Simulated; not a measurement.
Single-point calculation, with input and output: C2H8AlFS

C2H8AlFS, computed with RKS PBE0-D4/def2-TZVPP.

The geometry is the reactant side of a reaction. The reaction was set up to form Al1–S6 and C2–H5 and to break Al1–C2 and H5–S6 (atoms counted from 1 in the order of the input); sticks are drawn by distance alone. The geometry comes from this level: PBE0-D4/def2-TZVP.

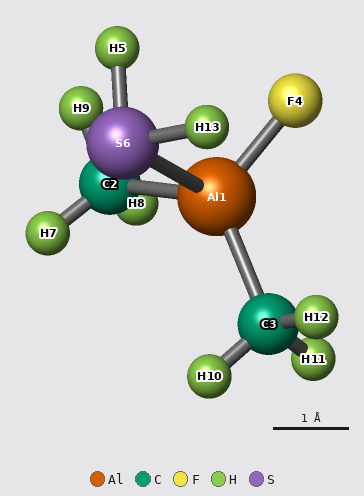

**Figure 1.** The input geometry (ball-and-stick view, seen at a tilt; atoms are numbered from 1 in the order of the input). Sticks mark near contacts.

## Input file
```yaml
crystal:
  periodic: [false, false, false]
  atoms:
    - {symbol: Al, position_ang: [-0.294157, -0.345612, 0.216671]}
    - {symbol: C, position_ang: [1.367208, -0.599221, 1.217066]}
    - {symbol: C, position_ang: [-0.497870, -0.823244, -1.668890]}
    - {symbol: F, position_ang: [-1.704133, -0.343463, 1.127925]}
    - {symbol: H, position_ang: [-0.528440, 2.406612, 1.313925]}
    - {symbol: S, position_ang: [-0.277533, 2.231368, 0.005038]}
    - {symbol: H, position_ang: [2.241349, -0.240847, 0.663896]}
    - {symbol: H, position_ang: [1.537050, -1.662597, 1.418544]}
    - {symbol: H, position_ang: [1.355076, -0.094345, 2.187866]}
    - {symbol: H, position_ang: [0.346718, -0.480247, -2.275036]}
    - {symbol: H, position_ang: [-0.548654, -1.911187, -1.786988]}
    - {symbol: H, position_ang: [-1.413334, -0.417316, -2.109949]}
    - {symbol: H, position_ang: [-1.583381, 2.280197, -0.310068]}
basis:
  gaussian: {orbitals: def2-TZVPP}
hamiltonian: {xc: pbe0, dispersion: d4}
output: {orbitals: {seedname: orbitals}}
```

Launched with:
```bash
dft run in.yaml --threads 8 --pin off --events-out ev --progress --plain --max-ram 19148MiB
```

## The program's output
```
Functional definition: PBE0
  name "PBE0"
  cite "Adamo & Barone, J. Chem. Phys. 110, 6158 (1999) doi:10.1063/1.478522"
  cite "Perdew, Burke & Ernzerhof, Phys. Rev. Lett. 77, 3865 (1996) doi:10.1103/PhysRevLett.77.3865"
  parent pbe
  parameter a = 0.25
  parameter kappa = 0.804
  parameter beta = 0.06672455060314922
  exchange = (1 - a)*pbe_x(kappa = kappa, mu = beta*pi^2/3) + a*exact_x
  correlation = pbe_c(beta = beta)
1603 factors; their error is unknown
mean field evaluation 1: about -22334.0982 eV, gradient 7.9e1 eV
mean field evaluation 2: about -22327.1241 eV, gradient 9.5e1 eV
mean field evaluation 4: about -22347.0996 eV, gradient 5.4e0 eV
mean field evaluation 8: about -22347.1496 eV, gradient 3.6e-2 eV
mean field evaluation 16: about -22347.1707 eV, gradient 6.2e-5 eV
mean field -22347.17072493 eV, -821.2433766847 hartree, gradient 6.2e-5 eV, S^2 0.000000; 0 other end points of the search recorded, 0 dependent functions left out
reference -22347.17076116 eV, -821.2433780161 hartree; 29, 29 occupied and 260, 260 virtual orbitals, 1603 factors
Total energy: -22347.39633652 eV, -821.2516677577 hartree
```

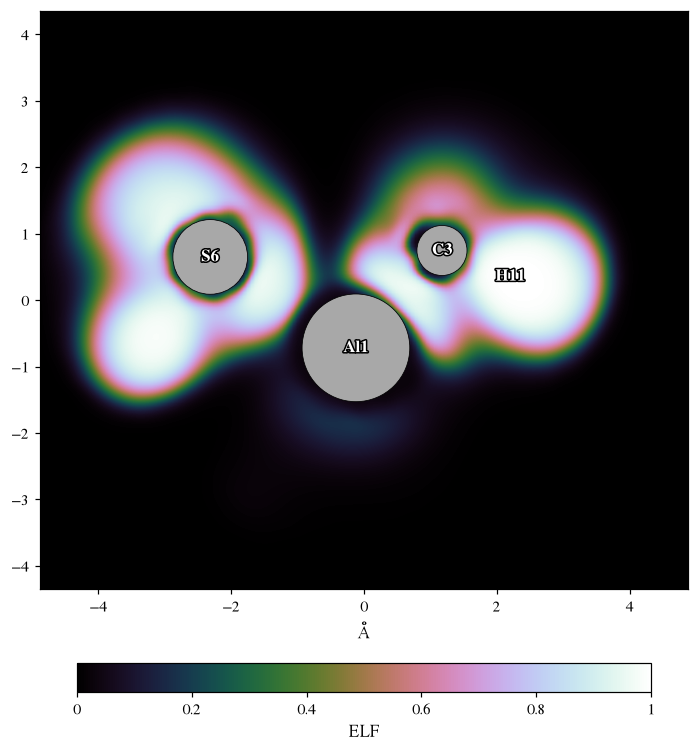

**Figure 2.** Electron localisation function on the plane of atoms Al1, C3 and H11. Grey discs, where drawn, cover atomic cores. The section cuts through Al, C, S and H sites. C–Al (1.96 Å): the ELF peaks at about 0.95 in the valence shell of C, 0.7 Å from its nucleus, and is about 0.85 at the midpoint. C–H (1.10 Å): the ELF climbs to about 1 towards the hydrogen, as it does in any bond to H (a covalent bond by its length).

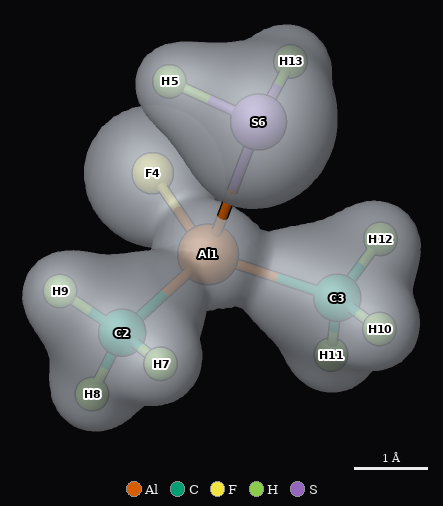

**Figure 3.** Isosurface of the total electron density at 0.3 e/Å³ (grey), seen at a tilt. At this value the surface falls into two separate pieces. It is pinched off along the Al–S (2.59 Å) contacts. On the grid the lowest density along these lines, outside the cores, is 0.72 e/Å³ (Al–F, 1.68 Å), 0.62 e/Å³ (C–Al, 1.96 Å), 0.2 e/Å³ (Al–S, 2.59 Å) and 1.8 e/Å³ (C–H, 1.09 Å).

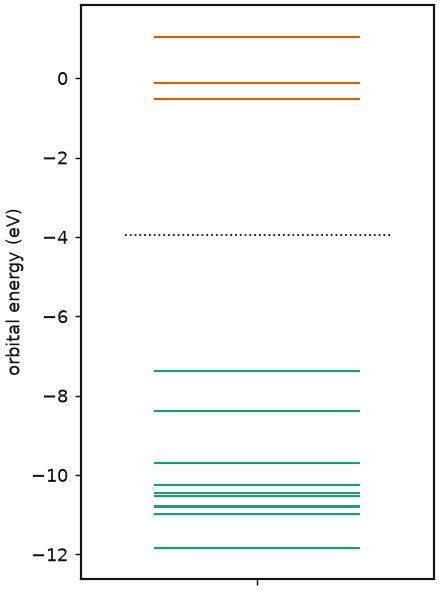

**Figure 4.** Orbital energies near the frontier; the dotted line parts filled from empty levels, and levels within 0.02 eV of each other stand side by side. Highest filled −7.37 eV, lowest empty −0.52 eV, 6.85 eV apart.

## Summary

- outcome: converged
- total energy: −22347.3963 eV
- mean-field energy: −22347.1708 eV
- dispersion energy: −0.2256 eV
- SCF solution under orbital rotations: stable
- HOMO: −7.37 eV
- LUMO: −0.52 eV
- hardware: 8 threads of Arm Neoverse V2, 23 GiB of memory available, shared host
- wall time: 1.9 s (CPU time 14 s)
- peak memory: 0.85 GiB
